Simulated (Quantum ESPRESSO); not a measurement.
**AlN (F-43m): zone-centre phonons**

Aim: the zone-centre modes of AlN (F-43m).

Main program and level: Quantum ESPRESSO 7.5; DFT LDA, scalar-relativistic, plane waves, PseudoDojo norm-conserving pseudopotentials.

## 1. Starting point

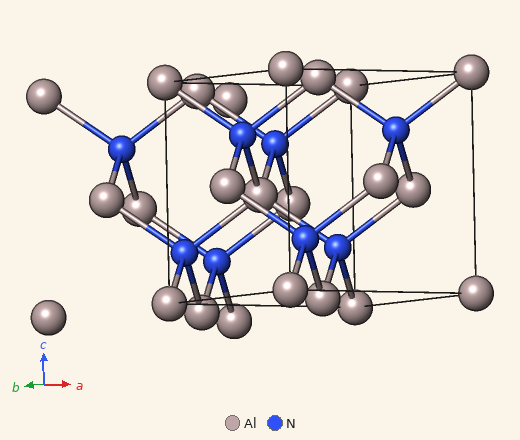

Start, viewed from a free direction; aluminium light grey, nitrogen blue. 1×2×1 cells are drawn. This picture shows the conventional cell, with its axes. Bonds to atoms that aren't drawn are left out. Some periodic images of atoms are drawn too.

## 2. A probe with smearing

Before anything dear is run, a loose run with smearing shows whether this is a metal and how far the cell is from rest.

Input file probe.in:

```
&CONTROL
  calculation = 'scf'
  prefix      = 'x'
  outdir      = './tmp'
  pseudo_dir  = './pseudo'
  tprnfor     = .true.
  tstress     = .true.
  verbosity   = 'high'
/
&SYSTEM
  ibrav       = 2
  celldm(1)   = 8.25429937
  nat         = 2
  ntyp        = 2
  ecutwfc     = 92.0
  occupations = 'smearing'
  smearing    = 'gaussian'
  degauss     = 0.01
/
&ELECTRONS
  conv_thr         = 1.0d-07
  mixing_beta      = 0.7
  electron_maxstep = 100
/
ATOMIC_SPECIES
 Al     26.9815  Al.upf
 N      14.0070  N.upf
ATOMIC_POSITIONS crystal
 Al     0.000000000   0.000000000   0.000000000
 N      0.750000000   0.750000000   0.750000000
K_POINTS automatic
 8 8 8 0 0 0
```

Run with:

```
$ OMP_NUM_THREADS=1 mpirun -n 4 pw.x -nk 4 -in probe.in > probe.out
```

The program printed:

```text
[banners, grids, parts of the stress and lines that vanish by symmetry left out]
Program PWSCF v.7.5
     bravais-lattice index     =            2
     lattice parameter (alat)  =       8.2543  a.u.
[...]
kinetic-energy cutoff     =      92.0000  Ry
     charge density cutoff     =     368.0000  Ry
     scf convergence threshold =      1.0E-07
[...]
Exchange-correlation= SLA  PW   NOGX NOGC
                           (   1   4   0   0   0   0   0)
[...]
24 Sym. Ops. (no inversion) found
[...]
(     0          1          0      )
                  (     0          0          1      )
[...]
(  0.0000000  1.0000000  0.0000000 )
                  (  0.0000000  0.0000000  1.0000000 )
[...]
(     1          0         -1      )
                  (     0          0         -1      )
[...]
(  0.0000000  1.0000000  0.0000000 )
[...]
(    -1          0          1      )
                  (    -1          0          0      )
[...]
(  0.0000000  0.0000000  1.0000000 )
                  (  0.0000000 -1.0000000  0.0000000 )
[...]
number of k points=    29  Gaussian smearing, width (Ry)=  0.0100
[...]
End of self-consistent calculation
[...]
the Fermi energy is     9.0383 ev
!    total energy              =     -25.68365539 Ry
[...]
convergence has been achieved in   9 iterations
[...]
atom    1 type  1   force =     0.00000000    0.00000000   -0.00000000
     atom    2 type  2   force =     0.00000000   -0.00000000    0.00000000
[...]
Total force =     0.000000     Total SCF correction =     0.000000
[...]
total   stress  (Ry/bohr**3)                   (kbar)     P=      -48.28
[...]
XML data file, charge density, pseudopotentials, collected wavefunctions

   JOB DONE.
```

Wall time 3.1 s (4 MPI ranks of Arm Neoverse V1, shared host).

Read from the output:

* volume per atom: 10.42 Å³
* pressure: -4.828 GPa
* gap on the k-mesh: 3.258 eV

A gap of 3.3 eV opens on this mesh, so the crystal is taken as an insulator; the start stands at -4.8 GPa.

## 3. Relaxing the cell and atoms

The relaxation runs at a cutoff a fifth above that of the response, since stress converges more slowly with the basis than frequencies do. Forces and stress are brought to rest with tight thresholds.

Input file relax.in:

```
&CONTROL
  calculation   = 'vc-relax'
  prefix        = 'x'
  outdir        = './tmp'
  pseudo_dir    = './pseudo'
  tprnfor       = .true.
  tstress       = .true.
  forc_conv_thr = 2.0d-05
  etot_conv_thr = 1.0d-07
  nstep         = 40
/
&SYSTEM
  ibrav       = 2
  celldm(1)   = 8.25429937
  nat         = 2
  ntyp        = 2
  ecutwfc     = 110
  occupations = 'fixed'
  nbnd        = 6
/
&ELECTRONS
  conv_thr         = 1.0d-11
  mixing_beta      = 0.7
  electron_maxstep = 100
/
&IONS
/
&CELL
  press_conv_thr = 0.2
/
ATOMIC_SPECIES
 Al     26.9815  Al.upf
 N      14.0070  N.upf
ATOMIC_POSITIONS crystal
 Al     0.000000000   0.000000000   0.000000000
 N      0.750000000   0.750000000   0.750000000
K_POINTS automatic
 8 8 8 0 0 0
```

Run with:

```
$ OMP_NUM_THREADS=1 mpirun -n 4 pw.x -nk 4 -in relax.in > relax.out
```

The program printed:

```text
[banners, grids, parts of the stress and lines that vanish by symmetry left out]
[banner, memory and clock lines left out]
Program PWSCF v.7.5

[...]
kinetic-energy cutoff     =     110.0000  Ry
     charge density cutoff     =     440.0000  Ry
     scf convergence threshold =      1.0E-11
[...]
energy convergence thresh.=      1.0E-07
     force convergence thresh. =      2.0E-05
     press convergence thresh. =      2.0E-01
     Exchange-correlation= SLA  PW   NOGX NOGC
                           (   1   4   0   0   0   0   0)
[...]
24 Sym. Ops. (no inversion) found
[...]
number of k points=    29
[...]
End of self-consistent calculation
[...]
highest occupied, lowest unoccupied level (ev):     6.6468    9.9052
!    total energy              =     -25.68370824 Ry
[...]
convergence has been achieved in  12 iterations
[...]
atom    1 type  1   force =    -0.00000000    0.00000000    0.00000000
     atom    2 type  2   force =     0.00000000    0.00000000    0.00000000
     Total force =     0.000000     Total SCF correction =     0.000000
[...]
total   stress  (Ry/bohr**3)                   (kbar)     P=      -48.38
[...]
number of bfgs steps    =   0
[...]
CELL_PARAMETERS (alat=  8.25429937)
[...]
ATOMIC_POSITIONS (crystal)
Al               0.0000000000       -0.0000000000        0.0000000000
N                0.7500000000        0.7500000000        0.7500000000
[...]
New effective cutoffs (rho, wfc):  445.34  111.81
[...]
End of self-consistent calculation
[...]
highest occupied, lowest unoccupied level (ev):     6.9048   10.1756
!    total energy              =     -25.68426995 Ry
[...]
convergence has been achieved in   9 iterations
[...]
atom    1 type  1   force =    -0.00000000    0.00000000   -0.00000000
     atom    2 type  2   force =     0.00000000   -0.00000000    0.00000000
     Total force =     0.000000     Total SCF correction =     0.000000
[...]
total   stress  (Ry/bohr**3)                   (kbar)     P=        1.35
[...]
number of bfgs steps    =   1
[...]
CELL_PARAMETERS (alat=  8.25429937)
[...]
ATOMIC_POSITIONS (crystal)
Al              -0.0000000000       -0.0000000000        0.0000000000
N                0.7500000000        0.7500000000        0.7500000000
[...]
New effective cutoffs (rho, wfc):  445.14  111.76
[...]
End of self-consistent calculation
[...]
highest occupied, lowest unoccupied level (ev):     6.8978   10.1683
!    total energy              =     -25.68427035 Ry
[...]
convergence has been achieved in   9 iterations
[...]
atom    1 type  1   force =     0.00000000    0.00000000    0.00000000
     atom    2 type  2   force =    -0.00000000   -0.00000000   -0.00000000
     Total force =     0.000000     Total SCF correction =     0.000000
[...]
total   stress  (Ry/bohr**3)                   (kbar)     P=       -0.05
[...]
number of bfgs steps    =   2
[...]
small trust_radius: resetting bfgs history
[...]
CELL_PARAMETERS (alat=  8.25429937)
[...]
ATOMIC_POSITIONS (crystal)
Al              -0.0000000000        0.0000000000        0.0000000000
N                0.7500000000        0.7500000000        0.7500000000
[...]
New effective cutoffs (rho, wfc):  445.15  111.77
[...]
End of self-consistent calculation
[...]
highest occupied, lowest unoccupied level (ev):     6.8980   10.1685
!    total energy              =     -25.68427035 Ry
[...]
convergence has been achieved in   6 iterations
[...]
atom    1 type  1   force =    -0.00000000   -0.00000000   -0.00000000
     atom    2 type  2   force =     0.00000000    0.00000000    0.00000000
     Total force =     0.000000     Total SCF correction =     0.000000
[...]
total   stress  (Ry/bohr**3)                   (kbar)     P=        0.00
[...]
bfgs converged in   4 scf cycles and   3 bfgs steps
[...]
End of BFGS Geometry Optimization
     Final enthalpy           =     -25.6842703519 Ry
     File ./tmp/x.bfgs deleted, as requested
[...]
CELL_PARAMETERS (alat=  8.25429937)
[...]
ATOMIC_POSITIONS (crystal)
Al              -0.0000000000        0.0000000000        0.0000000000
N                0.7500000000        0.7500000000        0.7500000000
[...]
Final scf calculation at the relaxed structure.
[...]
kinetic-energy cutoff     =     110.0000  Ry
     charge density cutoff     =     440.0000  Ry
     scf convergence threshold =      1.0E-13
[...]
press convergence thresh. =      2.0E-01
     Exchange-correlation= SLA  PW   NOGX NOGC
                           (   1   4   0   0   0   0   0)
[...]
24 Sym. Ops. (no inversion) found
[...]
number of k points=    29
[...]
c_bands:  1 eigenvalues not converged
     c_bands:  1 eigenvalues not converged
     c_bands:  1 eigenvalues not converged
[...]
End of self-consistent calculation
[...]
highest occupied, lowest unoccupied level (ev):     6.8980   10.1685
!    total energy              =     -25.68426523 Ry
[...]
convergence has been achieved in  25 iterations
[...]
atom    1 type  1   force =    -0.00000000   -0.00000000   -0.00000000
     atom    2 type  2   force =     0.00000000    0.00000000    0.00000000
     Total force =     0.000000     Total SCF correction =     0.000000
[...]
total   stress  (Ry/bohr**3)                   (kbar)     P=       -0.00
[...]
XML data file, charge density, pseudopotentials, collected wavefunctions
```

Elapsed: 16 s, on 4 MPI ranks; 65 s of CPU time.

The steps of the relaxation:

```tsv
step	energy less that of the first step (eV)	largest force (eV/Å)	pressure (GPa)	volume (Å³)
1	0.0000	0.0000	-4.84	20.83
2	-0.0076	0.0000	0.14	20.32
3	-0.0076	0.0000	-0.01	20.34
4	-0.0076	0.0000	0.00	20.34
5	-0.0076	0.0000	0.00	20.34
```

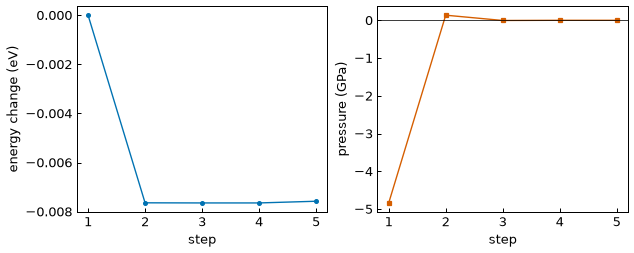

Energy and pressure along the relaxation.

```tsv
conventional cell, symmetrised	before	after	change
a (Å)	4.368	4.333	-0.8 %
b (Å)	4.368	4.333	-0.8 %
c (Å)	4.368	4.333	-0.8 %
volume (Å³/atom)	10.42	10.17	-2.4 %
```

The relaxed structure:

```xyz
2
Lattice="-2.1665 0.0000 2.1665 0.0000 2.1665 2.1665 -2.1665 2.1665 0.0000" Properties=species:S:1:pos:R:3 pbc="T T T"
Al    0.0000    0.0000    0.0000
N    -3.2497    3.2497    3.2497
```

The last row of the table of steps is pw.x's closing run on a basis chosen anew for the final cell, so its energy can jump.

Read from the output:

```
volume per atom   : 10.17 Å³
pressure          : 0 GPa
gap on the k-mesh : 3.271 eV
```

The volume changes by -2.4 % from the cell with which this run began.

## 4. Self-consistent run for the response

Perturbation theory inherits every error of the wavefunctions, so the threshold is set near the limit of the arithmetic. With a gap, occupations are fixed, which also allows the response to an electric field.

Input file scf.in:

```
&CONTROL
  calculation = 'scf'
  prefix      = 'x'
  outdir      = './tmp'
  pseudo_dir  = './pseudo'
  tprnfor     = .true.
  tstress     = .true.
/
&SYSTEM
  ibrav       = 2
  celldm(1)   = 8.18817556
  nat         = 2
  ntyp        = 2
  ecutwfc     = 92.0
  occupations = 'fixed'
  nbnd        = 6
/
&ELECTRONS
  conv_thr         = 1.0d-12
  mixing_beta      = 0.7
  electron_maxstep = 100
/
ATOMIC_SPECIES
 Al     26.9815  Al.upf
 N      14.0070  N.upf
ATOMIC_POSITIONS crystal
 Al     0.000000000   0.000000000   0.000000000
 N      0.750000000   0.750000000   0.750000000
K_POINTS automatic
 8 8 8 0 0 0
```

Run with:

```
$ OMP_NUM_THREADS=1 mpirun -n 4 pw.x -nk 4 -in scf.in > scf.out
```

The program printed:

```text
[banners, grids, parts of the stress and lines that vanish by symmetry left out]
[banner, memory and clock lines left out]
Program PWSCF v.7.5

[...]
kinetic-energy cutoff     =      92.0000  Ry
     charge density cutoff     =     368.0000  Ry
     scf convergence threshold =      1.0E-12
[...]
Exchange-correlation= SLA  PW   NOGX NOGC
                           (   1   4   0   0   0   0   0)
[...]
24 Sym. Ops. (no inversion) found
[...]
number of k points=    29
[...]
End of self-consistent calculation
[...]
highest occupied, lowest unoccupied level (ev):     6.8981   10.1686
!    total energy              =     -25.68421127 Ry
[...]
convergence has been achieved in  15 iterations
[...]
atom    1 type  1   force =     0.00000000    0.00000000    0.00000000
     atom    2 type  2   force =     0.00000000    0.00000000    0.00000000
     Total force =     0.000000     Total SCF correction =     0.000000
[...]
total   stress  (Ry/bohr**3)                   (kbar)     P=        0.17
[...]
XML data file, charge density, pseudopotentials, collected wavefunctions
```

Wall time 3.9 s (4 MPI ranks); 15 s of CPU time.

Read from the output:

| Quantity | Value |
| --- | --- |
| pressure | 0.017 GPa |
| gap on the k-mesh | 3.270 eV |

The cell stands at 0.017 GPa, close enough for phonons.

(Continued in part 2 of 2.)

[Host names and launcher messages were left out of these logs when they were recorded.]

[Logs are printed without paths, hosts, clocks, repeated set-up lines and the standing remarks that a program may print on its own settings, such as how far it seeks lower states.]

[Hosts, paths, dates, database ids (printed as entryN), source tags and the programs' standing remarks are cut or masked in the printed files.]
